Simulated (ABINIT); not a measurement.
# Electron bands of BP

BP, cubic, space group F4̄3m (No. 216), a = 4.538 Å. The bands below were taken from a PBE calculation by ABINIT (a plane-wave cutoff of 925 eV). Dots are the computed points. Zero is the top of the valence band.

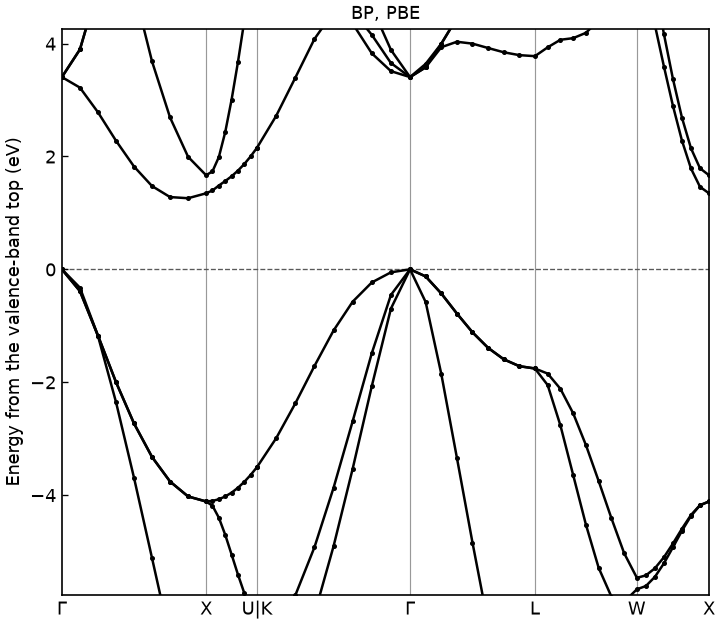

Along this path the valence-band top lies at Γ and the conduction-band bottom between X and Γ (about 12 % of the way from X). The gap between them is 1.26 eV and indirect; the smallest vertical gap is 3.41 eV, at Γ. PBE as a rule gives too small a gap, so the measured one is probably larger.

| point | highest filled (eV) | lowest empty (eV) | difference (eV) |
| --- | --- | --- | --- |
| Γ | 0.00 | 3.41 | 3.41 |
| X | −4.11 | 1.35 | 5.46 |
| U | −3.50 | 2.16 | 5.66 |
| K | −3.50 | 2.16 | 5.66 |
| L | −1.76 | 3.78 | 5.53 |
| W | −5.47 | 5.33 | 10.80 |

Some of these levels lie outside the frame of the plot.

Wall times in the study that this comes from, which may hold more runs than are used here (ABINIT, PBE, BP, 2 atoms, cutoff 34 Ha), all on 4 MPI ranks of Intel Xeon 6975P-C (Granite Rapids), shared host:

| run | k-mesh | wall time |
| --- | --- | --- |
| SCF | 8×8×8 | 3.3 s |
| bands | – | 3.1 s |

Each time is that of one step. Some steps read the files of earlier runs, which need not all be listed here.
